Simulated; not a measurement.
## Single-point calculation of Ge

System: Ge (I4₁/amd, 2 atoms in the cell).
Method: DFT, r2SCAN, plane waves, PAW, no spin polarisation.

The structure derives from a Materials Project entry. Figures and captions count atoms from 1; the log counts them from 0 in places.

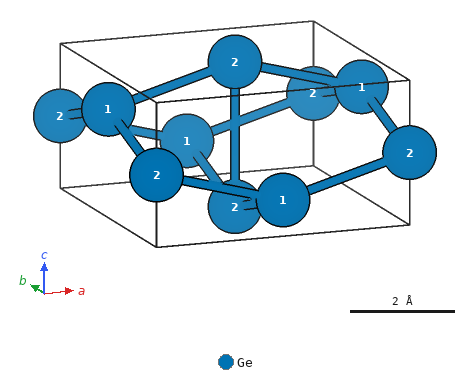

Figure 1. The input geometry (ball-and-stick view of the cell 2 times as large as that of the calculation, set on its symmetry axes, seen slightly off an axis; atoms are numbered from 1 in the order of the input). Near neighbours in the crystal (not all of them lie inside the picture): Ge has 6 Ge at 2.72 to 2.88 Å.

## Results in brief

```csv
quantity,value
outcome,converged
space group (tolerance 0.01 Å),I4₁/amd (141)
electrons treated,28
free energy,−8605.1084 eV
Fermi energy,10.084 eV
gap on the k-point mesh,none (metallic)
pressure,−3.69 GPa
largest force (length of the vector),under 0.001 eV/Å
hardware,"1 thread of Intel Xeon @ 2.70GHz, 189 GiB of memory available, shared host"
wall time,29 s
peak memory,0.64 GiB
```

Settings chosen away from the usual ones: scf.initial_density.chi_scale set to 0.1; scf.occupations.method set to fermi_dirac (from gaussian); scf.occupations.width set to 0.2 (from 0.1). These settings are looser than, or depart from, a standard set-up, so the numbers are not reference values for this system.

## Input
```yaml
crystal:
  lattice:
    - [-2.6202595485, 2.6202595485, 1.4407874463]
    - [2.6202595485, -2.6202595485, 1.4407874463]
    - [2.6202595485, 2.6202595485, -1.4407874463]
  atoms:
    - { symbol: Ge, position: [0.25, 0.75, 0.5] }
    - { symbol: Ge, position: [0.5, 0.5, 0.0] }
basis:
  ecutwfc: 500
kpoints:
  mp_grid: { grid: [16, 16, 16] }
hamiltonian:
  xc: r2scan
scf:
  occupations: { method: fermi_dirac, width: 0.2 }
  initial_density: { chi_scale: 0.1 }
output:
  forces: true
  eigenvalues: true
  stress: true
```

Launched with:
```bash
dft run input.yaml --threads 1 --pin off --max-ram 2560MiB --backend cpu --events-out ev --progress --plain --runs-dir out
```

## The program's output
```
band count auto-derived: 19 (N_el = 28.0; filled up to band 14; 18 by the electrons, moments and atoms)
Engine: dft, x86_64-unknown-linux-gnu
Pseudopotentials: kind: paw
Pseudopotential: Ge, paw, valence charge 14, recommended cutoff 500 eV (meta_gga), Ge.paw
Functional definition: r2SCAN
  parameter k0 = 0.174
  parameter k1 = 0.065
  parameter a1 = 4.9479
  exchange = r2scan_x(k0 = k0, k1 = k1, a1 = a1)
  correlation = r2scan_c
Crystal: 2 atoms, lattice volume = 39.568 Å³
Basis set: ecut = 500 eV, 1005 PW (Γ), exchange–correlation on 120×120×120 points (64 copies of the dense FFT grid, shifted against one another)
Bands: 19, of which v1, the nominal top of the filled ones, is band 14 counted from 1 (13 counted from 0)
Symmetry: 16 space group operations
Space group: I41/amd (ITA 141), of the structure as read, at distance tolerance 3.4e-5 Å
k-points: 349 of 4096
Non-local potential: Ge, projectors of the file, l = 0: 2, l = 1: 2, l = 2: 3, l = 3: 1
PAW form: soft (Blöchl's): semilocal exchange-correlation on the pseudo side does not see the compensation charge
PAW frozen core: Ge, regenerated for the run's functional (the file was generated under x = pbe(κ = 0.804, μ = 0.2195149727645171), c = pbe(β = 0.06672455060314922))
PAW one-centre angular grid: Ge, 590 points (default); XC on 160 Gauss nodes
Initial density: superposition of atomic densities (chi_scale 0.1, normalization cell)
Initial wavefunctions: pseudopotential atomic-orbital guess
Functional: x = r2scan, c = r2scan; τ floored in thin density (d = 2e-4 eV/Å³)
iter 1 solved again at ethr=3.14e-4 eV; its pass at ethr=3.10e-3 eV (dr2=8.78e-2 eV) is discarded
SCF iter   1: F=—  HF=-8605.011040 eV  |F-HF|=—  |Δ(HF+E_count)|=         —  Δρ=2.12e-2  dr2=8.82e-2  dr2_τ=1.22e-3  ethr=3.14e-4  ⟨swp⟩=1.0  Hψ=37126  notcnv=0
preconditioner: auto → Kerker (q_TF=auto, 2.575 Å⁻¹)  [metal: Δε(μ)=0.016 eV  Ē_g=24.943 eV  σ=0.200 eV  W_gap=0.02  n_scr=16 (ndim 8)  ℏωp=31.2 eV  f_vac=0.000  D(μ)=0.78/eV (n_scr^D=4)]
SCF iter   2: F=—  HF=-8605.084616 eV  |F-HF|=—  |Δ(HF+E_count)|=   7.36e-2  Δρ=1.40e-2  dr2=4.31e-2  dr2_τ=4.79e-4  ethr=3.14e-4  ⟨swp⟩=2.0  Hψ=7544  notcnv=0
SCF iter   3: F=—  HF=-8605.109003 eV  |F-HF|=—  |Δ(HF+E_count)|=   2.44e-2  Δρ=1.32e-3  dr2=5.56e-4  dr2_τ=2.85e-5  ethr=1.54e-4  ⟨swp⟩=3.0  Hψ=11787  notcnv=0
SCF iter   4: F=—  HF=-8605.108268 eV  |F-HF|=—  |Δ(HF+E_count)|=   7.34e-4  Δρ=8.38e-4  dr2=1.30e-4  dr2_τ=2.39e-6  ethr=1.98e-6  ⟨swp⟩=2.0  Hψ=11560  notcnv=0
SCF iter   5: F=—  HF=-8605.108372 eV  |F-HF|=—  |Δ(HF+E_count)|=   1.04e-4  Δρ=2.84e-4  dr2=3.04e-5  dr2_τ=1.95e-7  ethr=4.66e-7  ⟨swp⟩=2.1  Hψ=8416  notcnv=0
SCF iter   6: F=—  HF=-8605.108398 eV  |F-HF|=—  |Δ(HF+E_count)|=   2.62e-5  Δρ=8.83e-5  dr2=3.80e-6  dr2_τ=1.65e-8  ethr=1.09e-7  ⟨swp⟩=2.0  Hψ=8062  notcnv=0
SCF iter   7: F=—  HF=-8605.108401 eV  |F-HF|=—  |Δ(HF+E_count)|=   2.21e-6  Δρ=1.78e-5  dr2=1.16e-7  dr2_τ=7.84e-10  ethr=1.36e-8  ⟨swp⟩=2.0  Hψ=8074  notcnv=0
SCF iter   8: F=-8605.108401 eV  HF=-8605.108401 eV  |F-HF|=2.95e-9  |Δ(HF+E_count)|=   7.04e-8  Δρ=2.54e-6  dr2=1.64e-9  dr2_τ=2.22e-11  ethr=3.57e-10  ⟨swp⟩=4.6  Hψ=22631  notcnv=0
SCF 1 converged in 8 iterations: F = -8605.108401 eV  dr2 = 1.64e-9
  greatest PAW one-centre occupation: 0.998 electrons in one spin orbital (limit 2), on the Ge atom at site 1 (counted from 0), in its partial waves of l = 2
```

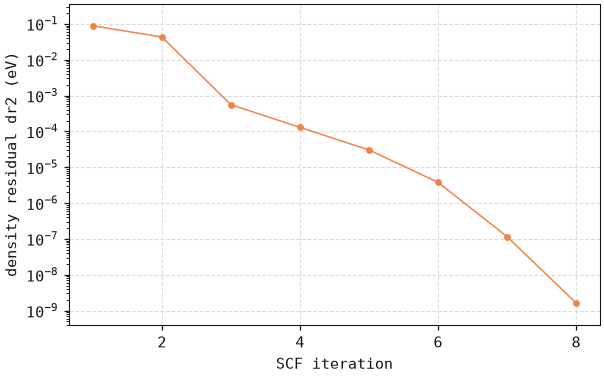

Figure 2. Convergence of the self-consistent field: density residual dr2 against the SCF iteration. The residual falls at every step.

```
SCF converged after 8 iterations
Free energy (F): -8605.108401 eV
Harris-Foulkes:  -8605.108401 eV  (|F-HF|=2.95e-9)
Internal energy: -8605.005565 eV  (E = F + TS)
E sigma→0 (E₀):  -8605.056983 eV
Entropy (-TS):   -0.102836 eV (-51.418 meV/atom)
Fermi energy:    10.083590 eV
--- Per-component energies (eV) ---
  E_band       = -265.789905
  E_kinetic    = 219.397644
  E_local      = -4396.884607  (includes V_loc(G=0)·N_el)
  E_nonlocal   = 835.047948
  E_hartree    = 1922.899441
  E_xc         = -137.389811
  E_vxc        = -134.907258  (∫ρ·V_xc dr)
  E_paw        = -4063.305039  (= ΣΔE_a)
  E_vpaw       = -641.987664  (= ΣTr[D̂ρ^β])
  E_aug_tail   = 0.000034  (compensation charges beyond the density's cutoff)
  E_vtau       = 7.745944  (kinetic-family band-sum trace: ∫τ·v_τ [+ j·A + Jᵃ·Aᵃ] dr)
  E_ewald      = -2982.599643
  E_core_change = -2.171532  (= ΣΔE_core)
  E_smearing   = -0.102836  (= −TS)
  E_closure    = 0.000000  (closes the sum)
  Σ components = -8605.108401   (vs F -8605.108401, Δ=0.00e0)
--- Forces (eV/Å), atoms counted from 1 ---
  atom   1  Ge     0.00000000     0.00000000     0.00000000
  atom   2  Ge    -0.00000000     0.00000000     0.00000000
  max |Σ_I F_I| component: 3.47e-17 eV/Å
--- Stress (GPa, compression-positive) ---
       -3.754466      -0.000000       0.000000
       -0.000000      -3.754466      -0.000000
       -0.000000      -0.000000      -3.549173
  P = ⅓ Tr σ = -3.6860 GPa (-36.860 kbar)
--- Band table (eV; the first three rows and the last of 349) ---
  k-point 0: bands = ["-15.2826", "-15.2396", "-15.2104", "-15.2099", "-15.1234", "-15.1234", "-15.1176", "-15.1176", "-15.0536", "-14.9955", "-3.2791", "5.8906", "7.7993", "7.7993", "14.0277", "17.7235", "17.7235", "17.9089", "18.0787"]
  k-point 1: bands = ["-15.2808", "-15.2401", "-15.2116", "-15.2083", "-15.1242", "-15.1223", "-15.1170", "-15.1169", "-15.0548", "-14.9975", "-3.2357", "5.4735", "7.8467", "8.1286", "14.2399", "17.0597", "17.5048", "18.0427", "18.2550"]
  k-point 2: bands = ["-15.2753", "-15.2413", "-15.2152", "-15.2033", "-15.1268", "-15.1192", "-15.1154", "-15.1146", "-15.0582", "-15.0032", "-3.1055", "4.6330", "7.9885", "8.7221", "14.8595", "16.1371", "16.9357", "17.9449", "18.3466"]
  k-point 348: bands = ["-15.2459", "-15.2459", "-15.1314", "-15.1314", "-15.1215", "-15.1215", "-15.1184", "-15.1184", "-15.1148", "-15.1148", "1.0790", "1.0790", "4.3723", "4.3723", "16.0390", "16.0390", "21.0986", "21.0986", "25.4192"]
```
